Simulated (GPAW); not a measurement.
**Angle-resolved view of the (110) face of bcc Rb (4-atom slab)**

Wanted: the bands by layer, the work function or ionisation potential, and valence spectra of the (110) face of bcc Rb (4-atom slab).

Main program and level: GPAW 26.7.0; DFT, PBEsol, PAW datasets of GPAW, plane waves, scalar-relativistic.

### 1. The starting structure

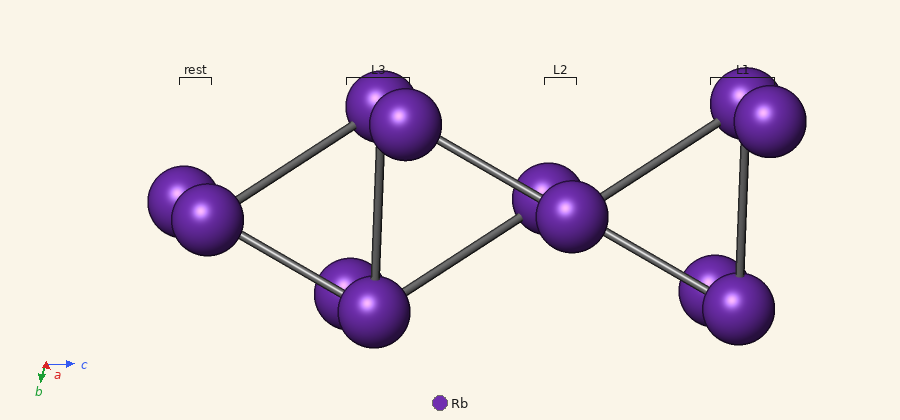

Start, viewed from the side, with the c axis across the page; rubidium purple. Some periodic images of atoms are drawn too.

The cell holds 4 atoms: 4 Rb. Its edges and angles: a = 4.854 Å, b = 7.927 Å, c = 27.890 Å, α = 90.0°, β = 90.0°, γ = 144.7°. It derives from Rb. How the cell was made: stoichiometric; both faces alike. Regions: L1, 1 atom (1 Rb); L2, 1 atom (1 Rb); L3, 1 atom (1 Rb); rest, 1 atom (1 Rb). Vacuum lies along c.

Structure file:

```xyz
4
Lattice="4.8541 0.0000 0.0000 -6.4721 4.5765 0.0000 0.0000 0.0000 27.8900" Properties=species:S:1:pos:R:3
Rb    0.0000    0.0000   19.8900
Rb   -3.2360    2.2882   15.9267
Rb    0.0000    0.0000   11.9633
Rb   -3.2360    2.2882    8.0000
```

### 2. Relaxing the atoms

Levels and vacuum steps follow bond lengths, so the atoms are relaxed first. 2 atoms are held to stand for the bulk.

Input file run.py:

```python
import json
import numpy as np
from ase import Atoms
from ase.parallel import paropen
from gpaw import GPAW, PW, FermiDirac, Mixer, MixerDif, setup_paths
from ase.constraints import FixAtoms
from ase.optimize import BFGS

setup_paths.insert(0, '.')
atoms = Atoms(['Rb', 'Rb', 'Rb', 'Rb'],
              cell=[[4.854072, 0.0, 0.0], [-6.472097, 4.576463, 0.0], [0.0, 0.0, 27.890001]],
              scaled_positions=[[0.0, 0.0, 0.713159], [0.0, 0.5, 0.571053], [0.0, 0.0, 0.428947], [0.0, 0.5, 0.286841]],
              pbc=(True, True, True))
params = dict(mode=PW(420),
              xc='PBEsol',
              kpts={'size': (10, 10, 1), 'gamma': True},
              occupations=FermiDirac(0.05),
              nbands=-8,
              maxiter=200,
              txt='gs.txt',
              mixer=Mixer(0.05, 8, 80))
atoms.set_constraint(FixAtoms([1, 2]))
atoms.calc = calc = GPAW(**params)
opt = BFGS(atoms, trajectory='relax.traj', logfile='relax.log')
done = opt.run(fmax=0.03, steps=45)
atoms.get_potential_energy()
ef = calc.get_fermi_level()
nk, ns = len(calc.get_ibz_k_points()), calc.get_number_of_spins()
out = dict(free=atoms.get_potential_energy(force_consistent=True), ef=ef, nel=calc.get_number_of_electrons(), cell=atoms.cell[:], frac=atoms.get_scaled_positions(wrap=False),
           eig=[[calc.get_eigenvalues(k, s) for k in range(nk)] for s in range(ns)], forces=atoms.get_forces(apply_constraint=False), done=bool(done))
out['v'] = calc.get_electrostatic_potential().mean(axis=(0, 1))
with paropen('out.json', 'w') as f:
    json.dump(out, f, default=lambda a: a.tolist())
```

Command:

```bash
$ gpaw-setup -f PBEsol Rb > setup.log
$ OMP_NUM_THREADS=1 mpirun -n 4 gpaw python run.py > run.log
```

The log of the run:

```text
__  _  _
 | _ |_)|_||  |
 |__||  | ||/\| - 26.7.0

units:  Angstrom and eV
cores:  4
OpenMP: True

Versions:

Paths:

Git-hashes:

OMP_NUM_THREADS: 1

Environment variables:
  GPAW_CPUPY:          False
  GPAW_DEBUG:          False
  GPAW_MPI_BACKEND:    cgpaw
  GPAW_MPI_OPTIONS:    None
  GPAW_NO_C_EXTENSION: False
  GPAW_NO_GPU_MPI:     False
  GPAW_TRACE:          False
  GPAW_USE_GPUS:       False

Input parameters:
  mode=PW(ecut=420.0),
  kpts=MonkhorstPack(size=(10, 10, 1), gamma=True),
  maxiter=200,
  mixer=Pulay(name='pulay', nmaxold=8, beta=0.05, weight=80, sigma=0.015, g_ss=None),
  nbands=-8,
  occupations=Occupations(name='fermi-dirac', width=0.05, fixmagmom=False),
  xc=XC(name='PBEsol')

Diagonalizing LCAO Hamiltonian
Converting LCAO to pw mode

               Rb

         Rb

               Rb

         Rb

Atoms  # Å, Bohr magnetons
|   | symbol |         x |        y |         z |    initial magnetic moments |
|---|--------|-----------|----------|-----------|-----------------------------|
| 0 |     Rb |  0.000000 | 0.000000 | 19.890005 | ( 0.0000,  0.0000,  0.0000) |
| 1 |     Rb | -3.236048 | 2.288232 | 15.926669 | ( 0.0000,  0.0000,  0.0000) |
| 2 |     Rb |  0.000000 | 0.000000 | 11.963332 | ( 0.0000,  0.0000,  0.0000) |
| 3 |     Rb | -3.236048 | 2.288232 |  7.999996 | ( 0.0000,  0.0000,  0.0000) |

Unit cell  # Å
| periodic |         x |        y |         z |   lengths |     angles |
|----------|-----------|----------|-----------|-----------|------------|
|      yes |  4.854072 | 0.000000 |  0.000000 |  4.854072 |  90.000000 |
|      yes | -6.472097 | 4.576463 |  0.000000 |  7.926667 |  90.000000 |
|      yes |  0.000000 | 0.000000 | 27.890001 | 27.890001 | 144.735614 |

Number of symmetries: 2
Symmetry operations  # r_c * U_cc + t_c -> r_c
|   | kind |            matrix            |
|---|------|------------------------------|
| 0 |  E   |  1, 0, 0,  0, 1, 0,  0, 0, 1 |
| 1 |  C2  | -1, 0, 0,  0,-1, 0,  0, 0, 1 |

BZ-sampling:
  Number of BZ points: 100
  Number of IBZ points: 52

  Monkhorst-Pack size: [10, 10, 1]
  Monkhorst-Pack shift: [0.05, 0.05, 0.0]

K-points  # in reciprocal-cell coordinates
|     |                                coordinates |     weight |
|-----|--------------------------------------------|------------|
|   0 | (  0.00000000,   0.00000000,   0.00000000) | 0.01000000 |
|   1 | (  0.00000000,   0.10000000,   0.00000000) | 0.02000000 |
|   2 | (  0.00000000,   0.20000000,   0.00000000) | 0.02000000 |
|   3 | (  0.00000000,   0.30000000,   0.00000000) | 0.02000000 |
|   4 | (  0.00000000,   0.40000000,   0.00000000) | 0.02000000 |
|   5 | (  0.00000000,   0.50000000,   0.00000000) | 0.01000000 |
|   6 | (  0.10000000,  -0.40000000,   0.00000000) | 0.02000000 |
|   7 | (  0.10000000,  -0.30000000,   0.00000000) | 0.02000000 |
|   8 | (  0.10000000,  -0.20000000,   0.00000000) | 0.02000000 |
|   9 | (  0.10000000,  -0.10000000,   0.00000000) | 0.02000000 |
| ... |                                            |            |
|  51 | (  0.50000000,   0.50000000,   0.00000000) | 0.01000000 |

Plane wave coefficients: 12170
Cutoff: 420.0 eV

Spin-components: 1 (collinear spins)
Bands:           26
Projectors:      20
Spin-degeneracy: 2
Datatype:        complex128

  Storage: CPU
  Wave functions: 261_768_832 bytes (65_442_208 per core)
  Projectors: 181_224_576 bytes (45_306_144 per core)

Parallelization:
  kpt:    4
  domain: 1
  band:   1

Density:
  Valence electrons: 36.0
  Components: 1
  Grid points: [ 24  40 135]
  Charge: 0.0  # |e|

Potential:
  Grid points: [ 24  40 135]

species:
  Rb:
    name:    Rubidium
    Z:       37.0
    valence: 9
    core:    28
    charge:  0.0  # [|e|]
    compensation charges:
      type: gauss
      rc: 0.38  # [Å]
      lmax: 2
    cutoffs:
      filter: 2.43  # [Å]
      core: 1.99  # [Å]
    projectors
    | kind |    occ | energy [eV] | rcut [Å] |
    |------|--------|-------------|----------|
    |   4s |  2.000 |     -31.891 |    1.376 |
    |   5s |  1.000 |      -2.222 |    1.376 |
    |   4p |  6.000 |     -15.981 |    1.270 |
    |    p |        |      11.231 |    1.270 |
    |    d |        |       0.000 |    1.217 |

    Using partial waves for Rb as LCAO basis

Reference energy: -324211.726879  # eV

eigensolver:
  PPCG
  Converge bands: occupied
  niter=2

density mixing:
  Pulay-Mixer
  Linear mixing parameters: 0.05
  Old densities: 8
  Fourier metric: weight=80, sigma=0.015

occupation numbers:
  Fermi-Dirac:
    width: 0.0500  # eV

poisson solver:
  ecut: 3360.0  # eV

xc functional:
  name: PBEsol with 2 nearest neighbor stencil

Initialization done in: 3.138 s

convergence criteria:
- Maximum [total energy] change in last 3 cyles: 0.0005 eV / valence electron
- Maximum integral of absolute [dens]ity change: 0.0001 electrons / valence electron
- Maximum integral of absolute [eigenst]ate change: 4e-08 eV^2 / valence electron
maximum number of iterations: 200

SCF iterations
|iter     |     time |      energy | eigst |  dens |
|---------|----------|-------------|-------|-------|
|iter:   1|       0s |   -4.294996 | -0.81 |       |
|iter:   2|       4s |   -4.213869 | -2.20 | -1.26 |
|iter:   3|       9s |   -3.883817 | -2.58 | -1.30 |
|iter:   4|      13s |   -3.681506 | -2.34 | -1.48 |
|iter:   5|      17s |   -3.680992 | -4.13 | -1.74 |
|iter:   6|      22s |   -3.689722c| -3.35 | -1.77 |
|iter:   7|      26s |   -3.688932c| -4.91 | -2.30 |
|iter:   8|      30s |   -3.688246c| -4.52 | -2.40 |
|iter:   9|      35s |   -3.688414c| -5.47 | -2.82 |
|iter:  10|      39s |   -3.688443c| -6.80 | -3.10 |
|iter:  11|      43s |   -3.688489c| -6.04 | -3.24 |
|iter:  12|      48s |   -3.688492c| -7.72c| -3.80 |
|iter:  13|      52s |   -3.688492c| -7.24 | -3.93 |
|iter:  14|      54s |   -3.688492c| -8.00c| -4.68c|

Converged in 14 steps
SCF loop duration: 58.249 s (4.161 s/step)
Energy contributions relative to reference atoms: (reference = -324211.726879)

Energy contributions:
  Kinetic:           4.140002
  Coulomb:          -3.455131
  Zero:             -0.127726
  External:          0.000000
  Xc:               -4.229536
  Entropy:          -0.032202
  Spinorbit:         0.000000
  ----------------------------
  Free energy:      -3.704593
  Extrapolated:     -3.688492

dipole moment: (-24.758370, -35.013631, 0.000007)  # |e|*Ang

Fermi level: -0.222
Eigenvalues  # (at kpt = [0.000, 0.000, 0.000])
| band index |      eig [eV] | occ [0-2] |
|------------|---------------|-----------|
|          0 |       -29.245 |     2.000 |
|        ... |               |           |
|         12 |       -13.121 |     2.000 |
|         13 |       -13.110 |     2.000 |
|         14 |       -13.101 |     2.000 |
|         15 |       -13.101 |     2.000 |
|         16 |        -2.123 |     2.000 |
|         17 |        -1.777 |     2.000 |
|         18 |        -1.208 |     2.000 |
|         19 |        -0.515 |     1.994 |
|         20 |         0.487 |     0.000 |
|         21 |         0.885 |     0.000 |
|         22 |         1.460 |     0.000 |
|         23 |         2.166 |     0.000 |
|         24 |         2.225 |     0.000 |
|         25 |         2.982 |     0.000 |

No gap
No difference between direct/indirect transitions

Forces  # eV/Ang
|       x |       y |        z |
|---------|---------|----------|
| 0.00000 | 0.00000 | -0.01402 |  # Rb   0
| 0.00000 | 0.00000 |  0.00657 |  # Rb   1
| 0.00000 | 0.00000 | -0.00659 |  # Rb   2
| 0.00000 | 0.00000 |  0.01408 |  # Rb   3

Force computation time: 0.270  # s
```

Run time: 63 s. Hardware: 4 MPI ranks of Intel Xeon 6975P-C (Granite Rapids), shared host.

Hardly anything moved in the relaxation; the energy changed by under 0.2 meV an atom.

This step gave:

| Item | Value |
| --- | --- |
| free energy | -3.705 eV |
| Fermi energy | -0.2219 eV |
| work function, upper face | 2.278 eV |
| work function, lower face | 2.278 eV |

(Continued in part 2 of 2.)

[Logs are printed without paths, hosts, clocks, repeated set-up lines and the standing remarks that a program may print on its own settings, such as how far it seeks lower states.]

[Hosts, paths, dates, database ids (printed as entryN), source tags and the programs' standing remarks are cut or masked in the printed files.]

[Maps of the electrostatic potential energy from the unnamed code leave out the sawtooth potential of an applied field or a dipole correction, so their vacuum need not be flat; work functions include it.]
